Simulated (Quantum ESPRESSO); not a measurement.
Single-point calculation of K2Be3Pd (part 1 of 2)

K2Be3Pd (6 atoms in the cell), computed with Kohn-Sham DFT of a periodic cell, PBE, SSSP 1.3 efficiency PBE, no spin polarisation (Quantum ESPRESSO 7.5).

The structure was made by swapping elements on the sites of another compound; it need not be a known phase.

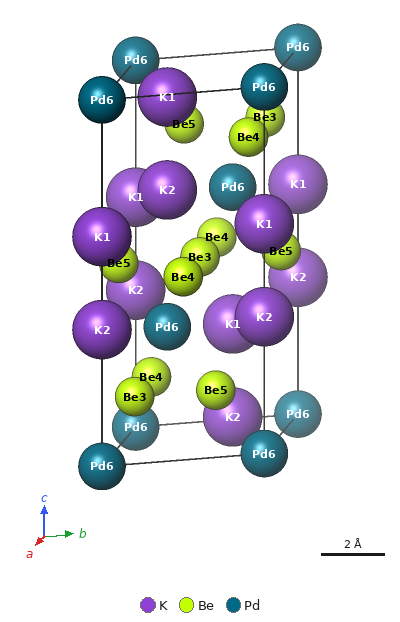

Figure 1. The input geometry (spheres-only view of the cell 3 times as large as that of the calculation, set on its symmetry axes, seen slightly off an axis; atoms are numbered from 1 in the order of the input). An atom can appear more than once, as a periodic image.

Input file:
```
&CONTROL
  calculation = 'scf'
  prefix = 'pwscf'
  outdir = './tmp'
  pseudo_dir = './pseudo'
  tprnfor = .true.
  tstress = .true.
  disk_io = 'nowf'
/
&SYSTEM
  ibrav = 0
  nat = 6
  ntyp = 3
  ecutwfc = 60
  ecutrho = 480
  nbnd = 33
  occupations = 'smearing'
  smearing = 'fd'
  degauss = 0.00367493
/
&ELECTRONS
  conv_thr = 1.2d-09
  electron_maxstep = 120
  mixing_beta = 0.5
/
ATOMIC_SPECIES
K     39.0983 K.pbe-spn-kjpaw_psl.1.0.0.UPF
Be     9.0122 be_pbe_v1.4.uspp.F.UPF
Pd   106.4200 Pd_ONCV_PBE-1.0.oncvpsp.upf
CELL_PARAMETERS angstrom
   2.7609381300    1.5940283700    4.0503761300
  -2.7609381300    1.5940283700    4.0503761300
   0.0000000000   -3.1880567400    4.0503761300
ATOMIC_POSITIONS crystal
K      0.6267769900    0.6267769900    0.6267769900
K      0.3732230100    0.3732230100    0.3732230100
Be     0.0000000000    0.5000000000    0.0000000000
Be     0.5000000000    0.0000000000    0.0000000000
Be     0.0000000000    0.0000000000    0.5000000000
Pd     0.0000000000    0.0000000000    0.0000000000
K_POINTS automatic
6 6 6 0 0 0
```

Launch command:
```bash
OMP_NUM_THREADS=1 pw.x -in pw.in > pw.out
```

What the program printed:
```
This program is part of the open-source Quantum ESPRESSO suite
     for quantum simulation of materials; please cite
         "P. Giannozzi et al., J. Phys.:Condens. Matter 21 395502 (2009);
         "P. Giannozzi et al., J. Phys.:Condens. Matter 29 465901 (2017);
         "P. Giannozzi et al., J. Chem. Phys. 152 154105 (2020);
          URL
     in publications or presentations arising from this work. More details at

     file K.pbe-spn-kjpaw_psl.1.0.0.UPF: wavefunction(s)  3S renormalized
     Message from routine setup:
     using ibrav=0 with symmetry is DISCOURAGED, use correct ibrav instead

     G-vector sticks info
     --------------------
     sticks:   dense  smooth     PW     G-vecs:    dense   smooth      PW
     Sum        3273    1637    469               128165    45343    7095

     Using Slab Decomposition

     bravais-lattice index     =            0
     lattice parameter (alat)  =       9.7407  a.u.
     unit-cell volume          =     721.7652 (a.u.)^3
     number of atoms/cell      =            6
     number of atomic types    =            3
     number of electrons       =        48.00
     number of Kohn-Sham states=           33
     kinetic-energy cutoff     =      60.0000  Ry
     charge density cutoff     =     480.0000  Ry
     scf convergence threshold =      1.2E-09
     mixing beta               =       0.5000
     number of iterations used =            8  plain     mixing
     Exchange-correlation= PBE
                           (   1   4   3   4   0   0   0)

     celldm(1)=   9.740663  celldm(2)=   0.000000  celldm(3)=   0.000000
     celldm(4)=   0.000000  celldm(5)=   0.000000  celldm(6)=   0.000000

     crystal axes: (cart. coord. in units of alat)
               a(1) = (   0.535633   0.309248   0.785789 )
               a(2) = (  -0.535633   0.309248   0.785789 )
               a(3) = (   0.000000  -0.618495   0.785789 )

     reciprocal axes: (cart. coord. in units 2 pi/alat)
               b(1) = (  0.933476  0.538942  0.424202 )
               b(2) = ( -0.933476  0.538942  0.424202 )
               b(3) = (  0.000000 -1.077885  0.424202 )

     PseudoPot. # 1 for K  read from file:
     K.pbe-spn-kjpaw_psl.1.0.0.UPF
     Pseudo is Projector augmented-wave + core cor, Zval =  9.0
     Generated using "atomic" code by A. Dal Corso  v.5.1
     Shape of augmentation charge: PSQ
     Using radial grid of 1165 points,  6 beta functions with:
                l(1) =   0
                l(2) =   0
                l(3) =   1
                l(4) =   1
                l(5) =   2
                l(6) =   2
     Q(r) pseudized with 0 coefficients

     PseudoPot. # 2 for Be read from file:
     be_pbe_v1.4.uspp.F.UPF
     Pseudo is Ultrasoft, Zval =  4.0
     Generated by new atomic code, or converted to UPF format
     Using radial grid of  769 points,  6 beta functions with:
                l(1) =   0
                l(2) =   0
                l(3) =   0
                l(4) =   1
                l(5) =   1
                l(6) =   2
     Q(r) pseudized with 10 coefficients,  rinner =    1.000   1.000   1.000
                                                       1.000   1.000

     PseudoPot. # 3 for Pd read from file:
     Pd_ONCV_PBE-1.0.oncvpsp.upf
     Pseudo is Norm-conserving, Zval = 18.0
     Generated using ONCVPSP code by D. R. Hamann
     Using radial grid of 1410 points,  6 beta functions with:
                l(1) =   0
                l(2) =   0
                l(3) =   1
                l(4) =   1
                l(5) =   2
                l(6) =   2

     atomic species   valence    mass     pseudopotential
     K                 9.00    39.09830     K ( 1.00)
     Be                4.00     9.01220     Be( 1.00)
     Pd               18.00   106.42000     Pd( 1.00)

     12 Sym. Ops., with inversion, found

   Cartesian axes

     site n.     atom                  positions (alat units)
         1        K      tau(   1) = (  -0.0000000   0.0000000   1.4775425  )
         2        K      tau(   2) = (   0.0000000  -0.0000000   0.8798231  )
         3        Be     tau(   3) = (  -0.2678163   0.1546238   0.3928943  )
         4        Be     tau(   4) = (   0.2678163   0.1546238   0.3928943  )
         5        Be     tau(   5) = (   0.0000000  -0.3092476   0.3928943  )
         6        Pd     tau(   6) = (   0.0000000   0.0000000   0.0000000  )

     number of k points=    32  Fermi-Dirac smearing, width (Ry)=  0.0037
                       cart. coord. in units 2pi/alat
        k(    1) = (   0.0000000   0.0000000   0.0000000), wk =   0.0092593
        k(    2) = (   0.0000000  -0.1796475   0.0707004), wk =   0.0555556
        k(    3) = (   0.0000000  -0.3592949   0.1414008), wk =   0.0555556
        k(    4) = (  -0.0000000   0.5389424  -0.2121012), wk =   0.0277778
        k(    5) = (  -0.1555793  -0.0898237   0.1414008), wk =   0.0555556
        k(    6) = (  -0.1555793  -0.2694712   0.2121012), wk =   0.1111111
        k(    7) = (  -0.1555793   0.6287662  -0.1414008), wk =   0.1111111
        k(    8) = (  -0.1555793   0.4491187  -0.0707004), wk =   0.1111111
        k(    9) = (  -0.1555793   0.2694712   0.0000000), wk =   0.0555556
        k(   10) = (  -0.3111586  -0.1796475   0.2828016), wk =   0.0555556
        k(   11) = (  -0.3111586   0.7185899  -0.0707004), wk =   0.1111111
        k(   12) = (  -0.3111586   0.5389424  -0.0000000), wk =   0.0555556
        k(   13) = (   0.4667378   0.2694712  -0.4242023), wk =   0.0277778
        k(   14) = (  -0.0000000   0.0000000   0.2121012), wk =   0.0185185
        k(   15) = (  -0.0000000  -0.1796475   0.2828016), wk =   0.0555556
        k(   16) = (  -0.0000000   0.7185899  -0.0707004), wk =   0.0555556
        k(   17) = (  -0.0000000   0.5389424  -0.0000000), wk =   0.0555556
        k(   18) = (  -0.0000000   0.3592949   0.0707004), wk =   0.0555556
        k(   19) = (  -0.1555793  -0.0898237   0.3535019), wk =   0.0555556
        k(   20) = (  -0.1555793   0.8084136  -0.0000000), wk =   0.1111111
        k(   21) = (  -0.1555793   0.6287662   0.0707004), wk =   0.1111111
        k(   22) = (  -0.1555793   0.4491187   0.1414008), wk =   0.1111111
        k(   23) = (   0.6223171   0.3592949  -0.3535019), wk =   0.0555556
        k(   24) = (   0.6223171   0.1796475  -0.2828016), wk =   0.1111111
        k(   25) = (   0.6223171  -0.0000000  -0.2121012), wk =   0.0555556
        k(   26) = (   0.4667378   0.2694712  -0.2121012), wk =   0.0555556
        k(   27) = (  -0.0000000   0.0000000   0.4242023), wk =   0.0185185
        k(   28) = (  -0.0000000   0.8982374   0.0707004), wk =   0.0555556
        k(   29) = (  -0.0000000   0.7185899   0.1414008), wk =   0.0555556
        k(   30) = (   0.7778964   0.4491187  -0.2828016), wk =   0.0555556
        k(   31) = (   0.7778964   0.2694712  -0.2121012), wk =   0.0555556
        k(   32) = (  -0.0000000   0.0000000  -0.6363035), wk =   0.0092593

     Dense  grid:   128165 G-vectors     FFT dimensions: (  72,  72,  72)

     Smooth grid:    45343 G-vectors     FFT dimensions: (  50,  50,  50)

     Initial potential from superposition of free atoms

     starting charge      47.9615, renormalised to      48.0000
     Starting wfcs are   41 randomized atomic wfcs

     Self-consistent Calculation

     iteration #  1     ecut=    60.00 Ry     beta= 0.50
     Davidson diagonalization with overlap
     ethr =  1.00E-02,  avg # of iterations =  6.6

     Threshold (ethr) on eigenvalues was too large:
     Diagonalizing with lowered threshold

     Davidson diagonalization with overlap
     ethr =  9.13E-04,  avg # of iterations =  2.0

     total energy              =    -563.48788999 Ry
     estimated scf accuracy    <       0.42623740 Ry

     iteration #  2     ecut=    60.00 Ry     beta= 0.50
     Davidson diagonalization with overlap
     ethr =  8.88E-04,  avg # of iterations =  5.0

     total energy              =    -563.34243639 Ry
     estimated scf accuracy    <       2.10069978 Ry

     iteration #  3     ecut=    60.00 Ry     beta= 0.50
     Davidson diagonalization with overlap
     ethr =  8.88E-04,  avg # of iterations =  2.2

     total energy              =    -563.67458777 Ry
     estimated scf accuracy    <       0.04957554 Ry

     iteration #  4     ecut=    60.00 Ry     beta= 0.50
     Davidson diagonalization with overlap
     ethr =  1.03E-04,  avg # of iterations =  5.7

     total energy              =    -563.67784565 Ry
     estimated scf accuracy    <       0.00419308 Ry

     iteration #  5     ecut=    60.00 Ry     beta= 0.50
     Davidson diagonalization with overlap
     ethr =  8.74E-06,  avg # of iterations =  6.3

     total energy              =    -563.67843569 Ry
     estimated scf accuracy    <       0.00005910 Ry

     iteration #  6     ecut=    60.00 Ry     beta= 0.50
     Davidson diagonalization with overlap
     c_bands:  1 eigenvalues not converged
     ethr =  1.23E-07,  avg # of iterations =  4.8

     total energy              =    -563.67845015 Ry
     estimated scf accuracy    <       0.00005808 Ry

     iteration #  7     ecut=    60.00 Ry     beta= 0.50
     Davidson diagonalization with overlap
     ethr =  1.21E-07,  avg # of iterations =  2.0

     total energy              =    -563.67845622 Ry
     estimated scf accuracy    <       0.00000088 Ry

     iteration #  8     ecut=    60.00 Ry     beta= 0.50
     Davidson diagonalization with overlap
     ethr =  1.84E-09,  avg # of iterations =  3.2

     total energy              =    -563.67845653 Ry
     estimated scf accuracy    <       0.00000023 Ry

     iteration #  9     ecut=    60.00 Ry     beta= 0.50
     Davidson diagonalization with overlap
     ethr =  4.70E-10,  avg # of iterations =  2.0

     total energy              =    -563.67845658 Ry
     estimated scf accuracy    <       0.00000001 Ry

     iteration # 10     ecut=    60.00 Ry     beta= 0.50
     Davidson diagonalization with overlap
     ethr =  3.03E-11,  avg # of iterations =  2.3

     total energy              =    -563.67845658 Ry
     estimated scf accuracy    <          2.1E-09 Ry

     iteration # 11     ecut=    60.00 Ry     beta= 0.50
     Davidson diagonalization with overlap
     ethr =  4.46E-12,  avg # of iterations =  2.9

     End of self-consistent calculation

          k = 0.0000 0.0000 0.0000 (  5647 PWs)   bands (ev):

   -92.8093 -92.8086 -92.8086 -76.6583 -42.4434 -42.2943 -42.2943 -22.4233
   -22.1912  -6.3052  -6.0865  -6.0865  -5.7422  -5.7422  -5.7276   1.7439
     4.5002   4.5002   5.1681   5.4296   5.4296   6.5162   7.6848   7.6848
     8.6670   8.9086   8.9086   9.7046   9.7046  10.7633  14.5597  15.1883
    15.4659

          k = 0.0000-0.1796 0.0707 (  5641 PWs)   bands (ev):

   -92.8092 -92.8086 -92.8086 -76.6583 -42.4434 -42.2943 -42.2943 -22.4137
   -22.2008  -6.3236  -6.1105  -6.1021  -5.7367  -5.7249  -5.7095   1.9530
     4.4460   4.4462   5.1451   5.3857   5.3938   6.2431   7.4653   7.8242
     8.5949   8.7468   8.9599   9.8527  10.2476  11.4751  14.3991  14.6406
    14.9431

          k = 0.0000-0.3593 0.1414 (  5646 PWs)   bands (ev):

   -92.8091 -92.8087 -92.8086 -76.6583 -42.4434 -42.2943 -42.2943 -22.3912
   -22.2232  -6.3549  -6.1702  -6.1296  -5.7141  -5.6942  -5.6756   2.4851
     4.2890   4.3449   5.0135   5.3005   5.3354   5.5761   7.2849   8.0675
     8.6661   8.8325   9.1013  10.1772  11.1234  12.5641  13.5301  13.7464
    14.5469

          k =-0.0000 0.5389-0.2121 (  5652 PWs)   bands (ev):

   -92.8090 -92.8088 -92.8086 -76.6583 -42.4434 -42.2943 -42.2943 -22.3773
   -22.2370  -6.3678  -6.2045  -6.1419  -5.6983  -5.6802  -5.6601   2.9012
     4.1018   4.2974   4.7348   5.2571   5.3111   5.4252   7.2604   8.1684
     8.7192   8.9133   9.2012  10.3583  11.9743  12.4593  13.1533  13.2973
    14.4954

          k =-0.1556-0.0898 0.1414 (  5648 PWs)   bands (ev):

   -92.8092 -92.8086 -92.8086 -76.6583 -42.4434 -42.2943 -42.2943 -22.4085
   -22.2060  -6.3362  -6.1470  -6.0777  -5.7811  -5.6903  -5.6842   2.0455
     4.3768   4.5496   5.0422   5.3528   5.3953   6.2335   7.5485   7.7170
     8.3164   8.7286   8.8337  10.1287  10.4979  11.7339  14.3257  14.7673
    15.0667

          k =-0.1556-0.2695 0.2121 (  5656 PWs)   bands (ev):

   -92.8091 -92.8087 -92.8086 -76.6583 -42.4434 -42.2943 -42.2943 -22.3878
   -22.2265  -6.3673  -6.2044  -6.0744  -5.8015  -5.6568  -5.6393   2.4822
     4.2560   4.5272   4.8866   5.2942   5.3409   5.7345   7.0926   8.1652
     8.3391   8.6870   9.2282  10.3988  11.0520  12.5025  13.6202  14.1291
    14.5437

          k =-0.1556 0.6288-0.1414 (  5664 PWs)   bands (ev):

   -92.8090 -92.8088 -92.8086 -76.6583 -42.4433 -42.2943 -42.2943 -22.3693
   -22.2450  -6.3879  -6.2439  -6.0778  -5.7974  -5.6440  -5.6089   2.9631
     4.0925   4.3799   4.7367   5.2379   5.3001   5.4639   6.7999   8.4255
     8.5904   8.7713   9.6282  10.3611  11.7529  12.6599  13.1986  13.5619
    14.7984
```

Time and hardware: the PBE single point behind this (6 atoms in its input) needed 1.8 min on one thread of Intel Xeon 6975P-C (Granite Rapids). The host was shared, so the time is rough.
